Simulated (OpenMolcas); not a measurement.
# C2H5ClSi (SMILES ClC1C[SiH2]1): a chain of runs, part 3 of 3

OpenMolcas 26.06. Earlier steps stand in the parts before.

**6. The energy along one coordinate at MC-PDFT[tPBE](2,2)/ANO-R1 (sfX2C, RICD fitting) (run 5)**

step5.input

```
>>> EXPORT MOLCAS_PRINT=2
>>> COPY $CurrDir/step2.RasOrb $Project.RasOrb
>>> ForEach K in (1, 2, 3, 4, 5, 6, 7, 8, 9)

&GATEWAY
 COORD
 $CurrDir/point$K.xyz
 BASIS
 ANO-R1
 GROUP
 NoSym
 RICD

&SEWARD

&RASSCF
 FILEORB
 $Project.RasOrb
 SPIN
 1
 NACTEL
 2 0 0
 INACTIVE
 23
 RAS2
 2
 ORBLISTING
 Nothing
 ORBAPPEAR
 Compact

&MCPDFT
 KSDFT
 T:PBE
>>> EndDo
```

The run is started by

```console
export MOLCAS_MEM=1860
pymolcas step5.input > step5.log
```

Log:

```text
--- Start Module: gateway ---

                                              &GATEWAY

                       available to each process: 1.9 GB of memory, 1 thread

++    Symmetry information:
      ---------------------

                    Character Table for C1

                             E
                    a        1  x, y, xy, Rz, z, xz, Ry, yz, Rx, I
--

++    Basis set information:
      ----------------------

      Basis set label: CL.ANO-R...4S3P1D.

      Electronic valence basis set:
      ------------------
      Associated Effective Charge  17.000000 au
      Associated Actual Charge     17.000000 au
      Nuclear Model: Finite nucleus - Gaussian distribution
        Gaussian exponent, Xi/bohr**(-2):  3.84638E+08

      Shell  nPrim  nBasis  Cartesian Spherical Contaminant
         s      17       4        X
         p      11       3        X
         d       7       1                 X

      Basis set label: C.ANO-R...3S2P1D.

      Electronic valence basis set:
      ------------------
      Associated Effective Charge   6.000000 au
      Associated Actual Charge      6.000000 au
      Nuclear Model: Finite nucleus - Gaussian distribution
        Gaussian exponent, Xi/bohr**(-2):  6.80775E+08

      Shell  nPrim  nBasis  Cartesian Spherical Contaminant
         s      12       3        X
         p       7       2        X
         d       3       1                 X

      Basis set label: SI.ANO-R...4S3P1D.

      Electronic valence basis set:
      ------------------
      Associated Effective Charge  14.000000 au
      Associated Actual Charge     14.000000 au
      Nuclear Model: Finite nucleus - Gaussian distribution
        Gaussian exponent, Xi/bohr**(-2):  4.34677E+08

      Shell  nPrim  nBasis  Cartesian Spherical Contaminant
         s      16       4        X
         p      11       3        X
         d       7       1                 X

      Basis set label: H.ANO-R...2S1P.

      Electronic valence basis set:
      ------------------
      Associated Effective Charge   1.000000 au
      Associated Actual Charge      1.000000 au
      Nuclear Model: Finite nucleus - Gaussian distribution
        Gaussian exponent, Xi/bohr**(-2):  2.12482E+09

      Shell  nPrim  nBasis  Cartesian Spherical Contaminant
         s       7       2        X
         p       4       1        X
--

++    Molecular structure info:
      -------------------------

                    ************************************************
                    **** Cartesian Coordinates / bohr, angstrom ****
                    ************************************************

     Center  Label                x              y              z                     x              y              z
        1      CL1             -1.239445      -0.601538      -4.264656             -0.655886      -0.318320      -2.256759
        2      C2              -0.922727       0.891535      -1.308369             -0.488286       0.471780      -0.692359
        3      C3               1.671867       0.762278      -0.031670              0.884714       0.403380      -0.016759
[... 5 lines of this table left out ...]
        9      H9              -2.021225       0.245816       3.977573             -1.069586       0.130080       2.104841

                    ***************************************
                    *    InterNuclear Distances / bohr    *
                    ***************************************

               1 CL1           2 C2            3 C3            4 SI4           5 H5            6 H6
    1 CL1      0.000000
    2 C2       3.327043        0.000000
    3 C3       5.315440        2.894579        0.000000
    4 SI4      5.986730        3.505261        3.502207        0.000000
[... 4 lines of this table left out ...]
    9 H9       8.322472        5.437355        5.475371        2.792847        5.818985        7.125596

               7 H7            8 H8            9 H9
    7 H7       0.000000
    8 H8       7.163439        0.000000
    9 H9       6.057785        4.728654        0.000000

                    *******************************************
                    *    InterNuclear Distances / angstrom    *
                    *******************************************

               1 CL1           2 C2            3 C3            4 SI4           5 H5            6 H6
    1 CL1      0.000000
    2 C2       1.760595        0.000000
    3 C3       2.812810        1.531745        0.000000
    4 SI4      3.168041        1.854904        1.853288        0.000000
[... 4 lines of this table left out ...]
    9 H9       4.404062        2.877325        2.897442        1.477911        3.079274        3.770703

               7 H7            8 H8            9 H9
    7 H7       0.000000
    8 H8       3.790729        0.000000
    9 H9       3.205642        2.502296        0.000000

                    **************************************
                    *    Valence Bond Angles / degree    *
                    **************************************
                          Atom centers                 Phi
                      3 C3       2 C2       5 H5       115.36
                      2 C2       3 C3       6 H6       115.02
                      2 C2       3 C3       7 H7       116.21
                      6 H6       3 C3       7 H7       112.98
                      8 H8       4 SI4      9 H9       115.87

[... 145 lines left out ...]
      Convergence after 10 iterations
[... 12 lines left out ...]
      conf/sym  11     Coeff  Weight
[... 14 lines left out ...]
      RASSCF energy for state  1                   -829.11920097
[... 42 lines left out ...]
      Dipole Moment (debye):
[... 115 lines left out ...]
      Wave function energy weight                0.00
[... 271 lines left out ...]
      Nuclear repulsion energy =  202.01509234
[... 89 lines left out ...]
      printout of CI-coefficients larger than  0.05 for root  1
[... 9 lines left out ...]
      *                                                    Final results                                                     *
[... 19 lines left out ...]
::    RASSCF root number  1 Total energy:   -829.13017969
[... 89 lines left out ...]
      Spin density orbitals for root   1 are written to the SPDORB.1 file
[... 117 lines left out ...]
      Total MCPDFT energy for state   1                                  -830.49677003
[... 288 lines left out ...]
      Convergence after 11 iterations
[... 12 lines left out ...]
      conf/sym  11     Coeff  Weight
[... 14 lines left out ...]
      RASSCF energy for state  1                   -829.12533885
[... 42 lines left out ...]
      Dipole Moment (debye):
[... 115 lines left out ...]
      Wave function energy weight                0.00
[... 271 lines left out ...]
      Nuclear repulsion energy =  200.73891518
[... 89 lines left out ...]
      printout of CI-coefficients larger than  0.05 for root  1
[... 9 lines left out ...]
      *                                                    Final results                                                     *
[... 19 lines left out ...]
::    RASSCF root number  1 Total energy:   -829.10434579
[... 89 lines left out ...]
      Spin density orbitals for root   1 are written to the SPDORB.1 file
[... 117 lines left out ...]
      Total MCPDFT energy for state   1                                  -830.47032958
[... 288 lines left out ...]
      Convergence after 12 iterations
[... 12 lines left out ...]
      conf/sym  11     Coeff  Weight
[... 14 lines left out ...]
      RASSCF energy for state  1                   -829.06972979
[... 42 lines left out ...]
      Dipole Moment (debye):
[... 115 lines left out ...]
      Wave function energy weight                0.00
[... 263 lines left out ...]
      Nuclear repulsion energy =  199.06570610
[... 89 lines left out ...]
      printout of CI-coefficients larger than  0.05 for root  1
[... 9 lines left out ...]
      *                                                    Final results                                                     *
[... 19 lines left out ...]
::    RASSCF root number  1 Total energy:   -829.03144182
[... 89 lines left out ...]
      Spin density orbitals for root   1 are written to the SPDORB.1 file
[... 117 lines left out ...]
      Total MCPDFT energy for state   1                                  -830.39358508
[... 280 lines left out ...]
      Convergence after 12 iterations
[... 12 lines left out ...]
      conf/sym  11     Coeff  Weight
[... 14 lines left out ...]
      RASSCF energy for state  1                   -829.00022354
[... 42 lines left out ...]
      Dipole Moment (debye):
[... 115 lines left out ...]
      Wave function energy weight                0.00
[... 263 lines left out ...]
      Nuclear repulsion energy =  197.30549436
[... 89 lines left out ...]
      printout of CI-coefficients larger than  0.05 for root  1
[... 9 lines left out ...]
      *                                                    Final results                                                     *
[... 19 lines left out ...]
::    RASSCF root number  1 Total energy:   -828.97996312
[... 89 lines left out ...]
      Spin density orbitals for root   1 are written to the SPDORB.1 file
[... 117 lines left out ...]
      Total MCPDFT energy for state   1                                  -830.33330083
[... 280 lines left out ...]
      Convergence after 12 iterations
[... 12 lines left out ...]
      conf/sym  11     Coeff  Weight
[... 14 lines left out ...]
      RASSCF energy for state  1                   -828.97159105
[... 42 lines left out ...]
      Dipole Moment (debye):
[... 29 lines left out ...]
      Natural Bond Order analysis for root number:  1

++    Natural Bond Order analysis
      ---------------------------
      Based on LoProp computed density
      -------------------------------------------------------------------------------------
      Atom A       Atom B       Bond Order | Atom A       Atom B       Bond Order
        SI4          H8             0.799  |   SI4          H9             0.800
      -------------------------------------------------------------------------------------
      NBO located      3.198 electrons involved in    2 bonds.
      NBO located      0.982 non-bonded electrons on atom CL1
      NBO located      0.999 non-bonded electrons on atom CL1
      NBO located      1.000 non-bonded electrons on atom CL1
      NBO located      1.000 non-bonded electrons on atom CL1
      NBO located      1.000 non-bonded electrons on atom CL1
      NBO located      1.000 non-bonded electrons on atom CL1
      NBO located      0.998 non-bonded electrons on atom C2
      NBO located      0.997 non-bonded electrons on atom C3
      NBO located      0.982 non-bonded electrons on atom SI4
      NBO located      0.992 non-bonded electrons on atom SI4
      NBO located      1.000 non-bonded electrons on atom SI4
      NBO located      1.000 non-bonded electrons on atom SI4
      NBO located      0.999 non-bonded electrons on atom SI4
      The remaining   10.482 electrons are to be considered as diffuse
--

--

      Average orbitals are written to the RASORB file
      Natural orbitals for root   1 are written to the RASORB.1 file
      Spin density orbitals for root   1 are written to the SPDORB.1 file

--- Stop Module: rasscf /rc=_RC_ALL_IS_WELL_ ---
--- Module rasscf spent 4 seconds ---

--- Start Module: mcpdft ---

                                              &MCPDFT

                       available to each process: 1.9 GB of memory, 1 thread

 ###############################################################################
 ###    WARNING: Deprecation warning: KSDF should be replaced                ###
 ###    with FUNC keyword                                                    ###
 ###############################################################################

++    Wave function specifications:
      -----------------------------

      Number of closed shell electrons          46
      Number of electrons in active shells       2
      Max number of holes in RAS1 space          0
      Max nr of electrons in RAS3 space          0
      Number of inactive orbitals               23
      Number of active orbitals                  2
      Number of secondary orbitals              64
      Spin quantum number                      0.0
      State symmetry                             1
      Number of CSFs                             3
      Number of RASSCF root(s) available         1
--

++    Orbital specifications:
      -----------------------

      Symmetry species                           1
                                                 a
      Frozen orbitals                            0
      Inactive orbitals                         23
      Active orbitals                            2
      RAS1 orbitals                              0
      RAS2 orbitals                              2
      RAS3 orbitals                              0
      Secondary orbitals                        64
      Deleted orbitals                           0
      Number of basis functions                 89
--

++    MCPDFT specifications:
      ----------------------

      Cholesky decomposition                     On
      Type of calculation                        MC-PDFT
      On-Top Functional                          T:PBE
      Exchange scaling factor                    1.00
      Correlation scaling factor                 1.00
      Wave function energy weight                0.00
--

      Numerical integration parameters
      --------------------------------
      Radial quadrature type:                         MHL
      Size of radial grid:                            75
      Lebedev angular grid:                           29
      Angular grid pruned with the crowding factor:  3.00E+00
                                 and fading factor:  6.00E+00
      Screening threshold for integral computation:   1.00E-11
      Radial quadrature accuracy:                     1.00E-25
      Maximum batch size:                             128
      AO values are stored on disk

++    DFT functional specifications:
      ------------------------------
      Using Libxc version: 6.2.2
      Please cite the following reference:
      S. Lehtola, C. Steigemann, M. J.T. Oliveira, and M. A.L. Marques.,  SoftwareX 7, 1–5 (2018) doi:10.1016/j.softx.2017.11.002

      * Perdew, Burke & Ernzerhof
        - J. P. Perdew, K. Burke, and M. Ernzerhof.,  Phys. Rev. Lett. 77, 3865 (1996) doi:10.1103/PhysRevLett.77.3865
        - J. P. Perdew, K. Burke, and M. Ernzerhof.,  Phys. Rev. Lett. 78, 1396 (1997) doi:10.1103/PhysRevLett.78.1396
      * Perdew, Burke & Ernzerhof
        - J. P. Perdew, K. Burke, and M. Ernzerhof.,  Phys. Rev. Lett. 77, 3865 (1996) doi:10.1103/PhysRevLett.77.3865
        - J. P. Perdew, K. Burke, and M. Ernzerhof.,  Phys. Rev. Lett. 78, 1396 (1997) doi:10.1103/PhysRevLett.78.1396
--
   File JOBOLD not found -- use JOBIPH.
      The MO-coefficients are taken from the file:
      JOBIPH
 Reference MC-SCF energies taken from JOBIPH

++    MC-PDFT RESULTS, STATE 0001
      ---------------------------

      MCSCF reference energy                                             -828.97159105

      Integrated total density:                                                 48.000
      Integrated alpha density before functional transformation:                24.000
      Integrated  beta density before functional transformation:                24.000
      Integrated alpha density  after functional transformation:                24.963
      Integrated  beta density  after functional transformation:                23.037
      Integrated alpha tau     before functional transformation:                 0.000
      Integrated  beta tau     before functional transformation:                 0.000
      Integrated alpha tau      after functional transformation:                 0.000
      Integrated  beta tau      after functional transformation:                 0.000
      NOTE:
      Densities after transformation are intermediate quantities
      and should not be interpreted as real spin densities

      Exchange energy scaling factor                                          1.000000
      Correlation energy scaling factor                                       1.000000

      Integrated alpha exchange energy                                      -30.336031
      Integrated beta  exchange energy                                      -29.566009
      Integrated  correlation   energy                                       -1.703375

      Nuclear Repulsion energy                                            196.26486944
      CASSCF contribution energy                                         -768.71758647
      On-top energy                                                       -61.60541519

      Total MCPDFT energy for state   1                                  -830.32300165
--

::    MCPDFT root number  1 Total energy:   -830.32300165

--- Stop Module: mcpdft /rc=_RC_ALL_IS_WELL_ ---
--- Module mcpdft spent 2 seconds ---

>>> END FOREACH

.##################.
.# Happy landing! #.
.##################.

    Timing: Wall=103.02 User=92.53 System=9.07
```

Run time: 1.7 min. Hardware: 1 thread of AMD EPYC 7R43 (Zen 3), shared host; peak memory 0.087 GiB.

The scan, from its lowest point:

```tsv
H5–C2 (Å)	energy (kJ/mol)
0.976	28.1
1.084	0.0
1.193	13.2
1.356	69.4
1.572	163.4
1.843	270.9
2.169	364.0
2.603	429.2
3.253	456.2
```

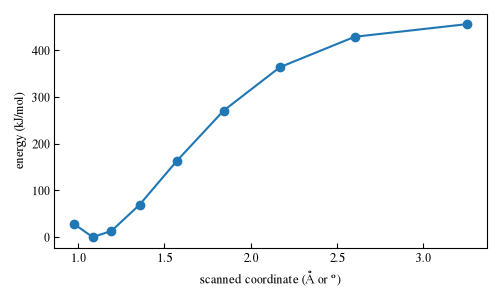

Energy along the scan.

**7. Results**

This closing draws on all 3 parts.

| quantity | value |
| --- | --- |
| run 1, HF/ANO-R0: total energy | -828.49108 Eh |
| run 1, HF/ANO-R0: dipole moment | 1.16 D |
| run 1, HF/ANO-R0: HOMO energy | -10.56 eV |
| run 1, HF/ANO-R0: LUMO energy | 3.25 eV |
| run 1, HF/ANO-R0: HOMO–LUMO gap | 13.81 eV |
| run 2, CASSCF(2,2)/ANO-R1: total energy | -829.13019 Eh |
| run 2, CASSCF(2,2)/ANO-R1: dipole moment (CASSCF density) | 2.25 D |
| run 3, CASPT2(2,2)/ANO-R1: lowest energy of the scan | -829.63803 Eh |
| run 4, SC-NEVPT2(2,2)/ANO-R1: lowest energy of the scan | -829.63397 Eh |
| run 5, MC-PDFT[tPBE](2,2)/ANO-R1: lowest energy of the scan | -830.49677 Eh |

**Reading.** Mulliken charges (run 1, HF/ANO-R0) run from -0.76 on C3 to +0.41 on Si4; they depend strongly on the basis.
